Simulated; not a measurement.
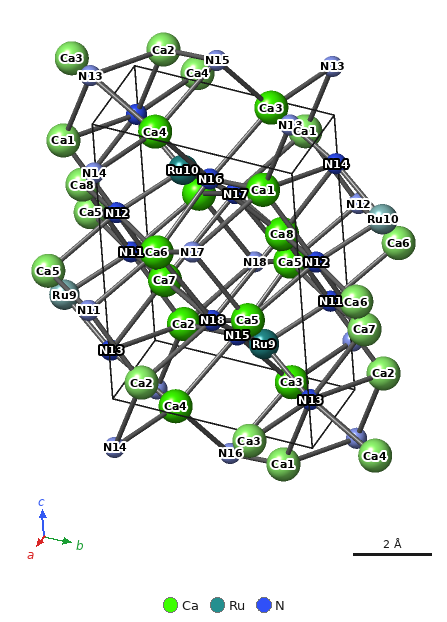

**Figure 1.** The structure (ball-and-stick view of the cell of the calculation, seen slightly off an axis; neighbours outside the cell are drawn fainter; atoms are numbered from 1 in the order of the input).

# Field-gradient calculation, with input and output: Ca$_{4}$RuN$_{4}$ (part 1 of 2)

System: Ca$_{4}$RuN$_{4}$ (P-1, 18 atoms in the cell).
Method: DFT, PBE, plane-wave PAW, default files, scalar-relativistic, spin-polarised.

The structure derives from a Materials Project entry. Figures and captions count atoms from 1; the log counts them from 0 in places.

Input:
```yaml
crystal:
  lattice:
    - [6.0523753162, 0.0, 0.0]
    - [2.1388468241, 5.6839061695, 0.0]
    - [2.9207306617, -0.7132228831, 8.0961289919]
  atoms:
    - { symbol: Ca, position: [0.734871, 0.783243, 0.845494] }
    - { symbol: Ca, position: [0.265129, 0.216757, 0.154506] }
    - { symbol: Ca, position: [0.191374, 0.727424, 0.018824] }
    - { symbol: Ca, position: [0.808626, 0.272576, 0.981176] }
    - { symbol: Ca, position: [0.059537, 0.733939, 0.43118] }
    - { symbol: Ca, position: [0.940463, 0.266061, 0.56882] }
    - { symbol: Ca, position: [0.57185, 0.209608, 0.379276] }
    - { symbol: Ca, position: [0.42815, 0.790392, 0.620724] }
    - { symbol: Ru, position: [0.614726, 0.70094, 0.243248], spin: 2.0 }
    - { symbol: Ru, position: [0.385274, 0.29906, 0.756752], spin: 2.0 }
    - { symbol: "N", position: [0.301612, 0.982053, 0.383223] }
    - { symbol: "N", position: [0.698388, 0.017947, 0.616777] }
    - { symbol: "N", position: [0.731399, 0.944837, 0.109897] }
    - { symbol: "N", position: [0.268601, 0.055163, 0.890103] }
    - { symbol: "N", position: [0.419214, 0.521191, 0.202364] }
    - { symbol: "N", position: [0.580786, 0.478809, 0.797636] }
    - { symbol: "N", position: [0.171509, 0.503671, 0.661618] }
    - { symbol: "N", position: [0.828491, 0.496329, 0.338382] }
magnetization:
  spin_polarized: true
kpoints:
  mp_grid: { grid: [5, 5, 4] }
scf:
  occupations: { method: fermi_dirac, width: 0.02 }
hamiltonian:
  xc: pbe
  pseudopotentials: { kind: paw }
output:
  forces: true
  stress: true
  populations: true
  efg:
    quadrupole_moments_barn: { Ca: -0.0408, Ru: 0.079, "N": 0.02044 }
    contact_densities: true
```

Machine: 2 threads of Arm Neoverse V2, 24 GiB of memory available, shared host.

Command:
```bash
dft run input.yaml --threads 2 --pin off --max-ram 5120MiB --backend cpu --events-out ev --progress --plain --runs-dir out
```

Log:
```
Ru: output.efg is read without spin–orbit coupling, which moves field gradients at and beside such atoms by some per cent and up to a factor of two; PAW files take it under magnetization.noncollinear and magnetization.spin_orbit
Engine: dft, aarch64-unknown-linux-gnu
Pseudopotentials: kind: paw
Pseudopotential: Ca, paw, valence charge 10, recommended cutoff 420 eV (normal), Ca.paw
Pseudopotential: Ru, paw, valence charge 16, recommended cutoff 420 eV (normal), Ru.paw
Pseudopotential: N, paw, valence charge 5, recommended cutoff 420 eV (normal), N.paw
Functional definition: PBE
  parameter kappa = 0.804
  parameter beta = 0.06672455060314922
  exchange = pbe_x(kappa = kappa, mu = beta*pi^2/3)
  correlation = pbe_c(beta = beta)
Crystal: 18 atoms, lattice volume = 278.516 Å³
Basis set: ecut = 420 eV, 5441 PW (Γ), exchange–correlation on 90×90×120 points (8 copies of the dense FFT grid, shifted against one another)
Bands: 96, of which v1, the nominal top of the filled ones, is band 76 counted from 1 (75 counted from 0)
Symmetry: 2 space group operations
Space group: P-1 (ITA 2), of the structure as read, at distance tolerance 6.5e-5 Å
Magnetic group: BNS 2.4 (UNI 4), of the structure as read, at distance tolerance 6.5e-5 Å
k-points: 51 of 100
Non-local potential: Ca, projectors of the file, l = 0: 3, l = 1: 2, l = 2: 2
Non-local potential: Ru, projectors of the file, l = 0: 3, l = 1: 2, l = 2: 2, l = 3: 1
Non-local potential: N, projectors of the file, l = 0: 2, l = 1: 2, l = 2: 1
PAW form: soft (Blöchl's): semilocal exchange-correlation on the pseudo side does not see the compensation charge
PAW one-centre angular grid: Ca, 110 points (default); XC on 64 Gauss nodes
PAW one-centre angular grid: Ru, 590 points (default); XC on 64 Gauss nodes
PAW one-centre angular grid: N, 110 points (default); XC on 64 Gauss nodes
Initial density: superposition of atomic densities (chi_scale 0.1, normalization cell, long waves kept (reshape's long-wave potential 0.08 eV rms))
Starting moments: Σ|m| = 4 μB on 2 of 18 sites
Initial wavefunctions: pseudopotential atomic-orbital guess
Functional: x = pbe(κ = 0.804, μ = 0.2195149727645171), c = pbe(β = 0.06672455060314922)
SCF iter   1: F=—  HF=-29373.755435 eV  |F-HF|=—  |Δ(HF+E_count)|=         —  Δρ=9.73e-2 (↑9.73e-2 ↓6.22e-2)  dr2=1.65e2  dr2_m=1.07e0  M=1.348 μB ∫|m|=2.344 μB  β_m=0.30  ethr=3.10e-3  ⟨swp⟩=9.4  Hψ=45830  notcnv=0  defer=197
Mixer restart at iter 1: flushing history
preconditioner: auto → Kerker (q_TF=auto, 2.466 Å⁻¹)  [metal: Δε(μ)=0.004 eV  Ē_g=14.954 eV  σ=0.020 eV  W_gap=0.05  n_scr=72 (ndim 8)  ℏωp=24.4 eV  f_vac=0.000  D(μ)=6.61/eV (n_scr^D=34)]
spin=Collinear: Kerker preconditioning applied to the charge; magnetization (m = ρ↑ − ρ↓) channel mixes plain (no charge-response kernel on spin).
SCF iter   2: F=—  HF=-29380.409573 eV  |F-HF|=—  |Δ(HF+E_count)|=    6.65e0  Δρ=4.85e-2 (↑4.85e-2 ↓2.45e-2)  dr2=3.16e1  dr2_m=8.31e-1  M=0.630 μB ∫|m|=1.394 μB  β_m=0.40  ethr=3.10e-3  ⟨swp⟩=5.2  Hψ=24803  notcnv=0  defer=1170
SCF iter   3: F=—  HF=-29374.938085 eV  |F-HF|=—  |Δ(HF+E_count)|=    5.47e0  Δρ=2.12e-2 (↑2.02e-2 ↓2.12e-2)  dr2=4.12e0  dr2_m=4.35e-1  M=0.215 μB ∫|m|=0.520 μB  β_m=0.68  ethr=3.10e-3  ⟨swp⟩=6.6  Hψ=26814  notcnv=0  defer=1199
SCF iter   4: F=—  HF=-29374.850318 eV  |F-HF|=—  |Δ(HF+E_count)|=   8.78e-2  Δρ=1.17e-2 (↑1.08e-2 ↓1.17e-2)  dr2=2.02e0  dr2_m=2.97e-3  M=0.010 μB ∫|m|=0.058 μB  β_m=0.62  ethr=2.71e-3  ⟨swp⟩=4.2  Hψ=20469  notcnv=0  defer=1207
SCF iter   5: F=—  HF=-29375.182618 eV  |F-HF|=—  |Δ(HF+E_count)|=   3.32e-1  Δρ=6.08e-3 (↑6.08e-3 ↓4.49e-3)  dr2=4.92e-1  dr2_m=6.11e-3  M=-0.013 μB ∫|m|=0.093 μB  β_m=0.74  ethr=1.33e-3  ⟨swp⟩=2.6  Hψ=14911  notcnv=0  defer=1204
SCF iter   6: F=—  HF=-29375.268630 eV  |F-HF|=—  |Δ(HF+E_count)|=   8.60e-2  Δρ=2.71e-3 (↑2.42e-3 ↓2.71e-3)  dr2=1.70e-1  dr2_m=2.37e-4  M=0.002 μB ∫|m|=0.028 μB  β_m=0.78  ethr=3.24e-4  ⟨swp⟩=4.1  Hψ=14905  notcnv=0  defer=1205
SCF iter   7: F=—  HF=-29375.263453 eV  |F-HF|=—  |Δ(HF+E_count)|=   5.18e-3  Δρ=1.17e-3 (↑1.17e-3 ↓1.10e-3)  dr2=1.64e-2  dr2_m=4.04e-4  M=0.005 μB ∫|m|=0.023 μB  β_m=0.82  ethr=1.12e-4  ⟨swp⟩=4.8  Hψ=15231  notcnv=0  defer=1208
SCF iter   8: F=—  HF=-29375.263318 eV  |F-HF|=—  |Δ(HF+E_count)|=   1.35e-4  Δρ=7.93e-4 (↑6.50e-4 ↓7.93e-4)  dr2=8.53e-3  dr2_m=2.05e-5  M=-0.000 μB ∫|m|=0.004 μB  β_m=0.91  ethr=1.08e-5  ⟨swp⟩=2.3  Hψ=15306  notcnv=0  defer=1205
SCF iter   9: F=—  HF=-29375.267531 eV  |F-HF|=—  |Δ(HF+E_count)|=   4.21e-3  Δρ=2.34e-4 (↑1.74e-4 ↓2.34e-4)  dr2=8.31e-4  dr2_m=7.02e-6  M=-0.000 μB ∫|m|=0.002 μB  β_m=0.96  ethr=5.61e-6  ⟨swp⟩=2.7  Hψ=17916  notcnv=0  defer=1205
SCF iter  10: F=—  HF=-29375.267667 eV  |F-HF|=—  |Δ(HF+E_count)|=   1.36e-4  Δρ=1.28e-4 (↑1.27e-4 ↓1.28e-4)  dr2=2.27e-4  dr2_m=8.00e-7  M=-0.000 μB ∫|m|=0.002 μB  β_m=0.89  ethr=5.46e-7  ⟨swp⟩=2.2  Hψ=17208  notcnv=0  defer=1205
SCF iter  11: F=—  HF=-29375.267661 eV  |F-HF|=—  |Δ(HF+E_count)|=   6.76e-6  Δρ=7.43e-5 (↑7.31e-5 ↓7.43e-5)  dr2=1.01e-4  dr2_m=3.19e-7  M=-0.000 μB ∫|m|=0.001 μB  β_m=0.80  ethr=1.49e-7  ⟨swp⟩=2.0  Hψ=13273  notcnv=0  defer=1205
SCF iter  12: F=—  HF=-29375.267652 eV  |F-HF|=—  |Δ(HF+E_count)|=   9.08e-6  Δρ=3.07e-5 (↑3.07e-5 ↓2.86e-5)  dr2=2.02e-5  dr2_m=1.09e-7  M=-0.000 μB ∫|m|=0.000 μB  β_m=0.90  ethr=6.66e-8  ⟨swp⟩=1.9  Hψ=10026  notcnv=0  defer=1205
SCF iter  13: F=—  HF=-29375.267645 eV  |F-HF|=—  |Δ(HF+E_count)|=   6.70e-6  Δρ=1.16e-5 (↑1.07e-5 ↓1.16e-5)  dr2=2.81e-6  dr2_m=1.83e-9  M=-0.000 μB ∫|m|=0.000 μB  β_m=0.88  ethr=1.33e-8  ⟨swp⟩=2.0  Hψ=12432  notcnv=0  defer=1205
SCF iter  14: F=—  HF=-29375.267645 eV  |F-HF|=—  |Δ(HF+E_count)|=   1.02e-7  Δρ=7.04e-6 (↑7.04e-6 ↓6.65e-6)  dr2=7.43e-7  dr2_m=5.04e-10  M=0.000 μB ∫|m|=0.000 μB  β_m=0.74  ethr=1.85e-9  ⟨swp⟩=2.0  Hψ=12859  notcnv=0  defer=1205
SCF iter  15: F=—  HF=-29375.267645 eV  |F-HF|=—  |Δ(HF+E_count)|=   2.89e-8  Δρ=3.20e-6 (↑2.93e-6 ↓3.20e-6)  dr2=1.33e-7  dr2_m=1.24e-9  M=0.000 μB ∫|m|=0.000 μB  β_m=0.69  ethr=4.89e-10  ⟨swp⟩=2.0  Hψ=13477  notcnv=0  defer=1205
SCF iter  16: F=—  HF=-29375.267645 eV  |F-HF|=—  |Δ(HF+E_count)|=   4.87e-9  Δρ=2.15e-6 (↑1.84e-6 ↓2.15e-6)  dr2=7.70e-8  dr2_m=1.54e-10  M=0.000 μB ∫|m|=0.000 μB  β_m=0.65  ethr=6.58e-11  ⟨swp⟩=13.7  Hψ=51056  notcnv=0
SCF iter  17: F=-29375.267645 eV  HF=-29375.267645 eV  |F-HF|=2.00e-8  |Δ(HF+E_count)|=   5.11e-9  Δρ=1.35e-6 (↑1.05e-6 ↓1.35e-6)  dr2=2.56e-8  dr2_m=6.80e-11  M=0.000 μB ∫|m|=0.000 μB  ethr=5.07e-11  ⟨swp⟩=3.0  Hψ=19463  notcnv=0
SCF 1 converged in 17 iterations: F = -29375.267645 eV  dr2 = 2.56e-8
  greatest PAW one-centre occupation: 0.998 electrons in one spin orbital (limit 2), on the Ru atom at site 9 (counted from 0), in its partial waves of l = 0
```

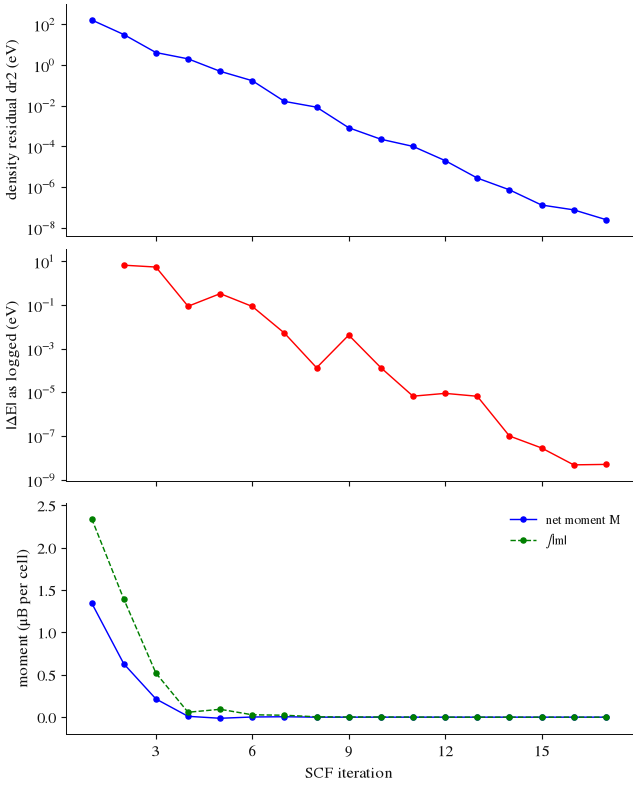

**Figure 2.** Convergence of the self-consistent field: density residual dr2, size of the energy change and magnetic moment against the SCF iteration. The residual falls at every step. The net moment goes from 1.3 to 0.0 μB per cell, and ∫|m| falls to zero.

```
WARN: the starting moments were not kept: the SCF closed with an absolute magnetisation of 2.0e-5 μB, where they sum to 4 μB in size (2 sites). That is at most 0.1 of that sum. Measured as dr2_m measures the in/out step, that magnetisation stands 3.4e-11 eV from none, at or under the dr2_threshold of 1.0e-7 eV: it is no larger than a step whose dr2_m would equal this threshold. The system may hold no moment; this SCF shows only that its start led to no more than that. To try another start: raise the starting moments (crystal.atoms[].spin, magnetization.per_species, magnetization.initial_magnetization, or on a non-collinear deck that types none of these the spinor_matrix: blocks that start its atoms; where the total moment is fixed, keep their sum and leave initial_magnetization as it is; typed ones take the place of any that the run laid by itself, positive ones on a crystal's lanthanoids without a Hubbard term where scf.initial_density.shell_occupations: [] is typed) or, if the notice of its spin-set hold's release reads "site moments contracting" or "site moments show no strong build", lengthen the hold (scf.mixing.spin_hold: { on: { confirm: 4 } }). Each may lead to a state that holds a moment. A second SCF, from the converged charge density, with the starting moments and any scf.initial_density.shell_occupations laid on it anew, would have followed, and was not run: the deck does not ask for one (magnetization.retry_lost_moments is false, the default). To let it run, set magnetization.retry_lost_moments: true and run the deck again, where that key's refused combinations let it; where memory then withholds it, that run's warning says so.
SCF converged after 17 iterations
Magnetization: 0.0000 μB (76.0000 up, 76.0000 down)
Absolute magnetization: 0.0000 μB (∫|ρ↑−ρ↓|, with the PAW one-centre terms)
Spin contamination: 0.0000 ħ² per cell (⟨S²⟩ above its minimum at these occupations)
Per-site moments (μB) at R_I (Å): [(-3.412971466756617e-8, 0.9951436676056957), (-3.412971468571594e-8, 0.9951436676056957), (-1.0919384736541157e-7, 0.9704400193211612), (-1.0919384744265306e-7, 0.9704400193211609), (-7.05738152561155e-8, 0.9698376333760117), (-7.057381532235363e-8, 0.9698376333760119), (-6.088845679372653e-8, 1.0218434655666033), (-6.088845684282021e-8, 1.0218434655666029), (3.474590820825083e-6, 0.7599628978880764), (3.474590820842784e-6, 0.7599628978880769), (-2.2628591988649064e-7, 0.8565163853512635), (-2.2628591987778844e-7, 0.8565163853512636), (-5.857863542715729e-7, 0.831463170029177), (-5.857863542969192e-7, 0.831463170029177), (-2.1420736390576248e-7, 0.8189163538695947), (-2.1420736387054023e-7, 0.8189163538695943), (-4.5560182821050176e-7, 0.7599628978880769), (-4.5560182824007973e-7, 0.7599628978880764)]
Free energy (F): -29375.267645 eV
Harris-Foulkes:  -29375.267645 eV  (|F-HF|=2.00e-8)
Internal energy: -29375.263914 eV  (E = F + TS)
E sigma→0 (E₀):  -29375.265779 eV
Entropy (-TS):   -0.003731 eV (-0.207 meV/atom)
Fermi energy:    10.604188 eV
--- Per-component energies (eV) ---
  E_band       = -1280.078125
  E_kinetic    = 4293.305157
  E_local      = -11120.978709  (includes V_loc(G=0)·N_el)
  E_nonlocal   = 1560.611095
  E_hartree    = 3779.339865
  E_xc         = -1964.757090
  E_vxc        = -2465.614966  (∫ρ·V_xc dr)
  E_paw        = -14801.502638  (= ΣΔE_a)
  E_vpaw       = -1106.069849  (= ΣTr[D̂ρ^β])
  E_aug_tail   = 0.000369  (compensation charges beyond the density's cutoff)
  E_ewald      = -11121.281963
  E_smearing   = -0.003731  (= −TS)
  E_closure    = -0.000000  (closes the sum)
  Σ components = -29375.267645   (vs F -29375.267645, Δ=0.00e0)
--- Forces (eV/Å), atoms counted from 1 ---
  atom   1  Ca    -0.01465619    -0.00052020    -0.01076239
  atom   2  Ca     0.01465619     0.00052020     0.01076239
  atom   3  Ca     0.00551615     0.00515770    -0.00584913
  atom   4  Ca    -0.00551615    -0.00515770     0.00584913
  atom   5  Ca     0.01609438     0.00157022    -0.00413987
  atom   6  Ca    -0.01609438    -0.00157022     0.00413987
  atom   7  Ca    -0.01478526    -0.01477597    -0.00379396
  atom   8  Ca     0.01478526     0.01477597     0.00379396
  atom   9  Ru     0.13862783    -0.16951517     0.15952223
  atom  10  Ru    -0.13862783     0.16951517    -0.15952223
  atom  11  N      0.03526708    -0.07937668    -0.07786677
  atom  12  N     -0.03526708     0.07937668     0.07786677
  atom  13  N     -0.05232401    -0.06751723     0.04963499
  atom  14  N      0.05232401     0.06751723    -0.04963499
  atom  15  N      0.09999856     0.08627240     0.01763613
  atom  16  N     -0.09999856    -0.08627240    -0.01763613
  atom  17  N      0.21897775    -0.25989903     0.15772368
  atom  18  N     -0.21897775     0.25989903    -0.15772368
  max |Σ_I F_I| component: 0.00e0 eV/Å
--- Stress (GPa, compression-positive) ---
       -0.777017       0.198806      -0.100847
        0.198806      -0.937544       0.221724
       -0.100847       0.221724      -0.523729
  P = ⅓ Tr σ = -0.7461 GPa (-7.461 kbar)
```

The run behind this (18 atoms in its input) took 3.7 min on 2 threads of Arm Neoverse V2. The machine was shared with other jobs. The program was a development build.
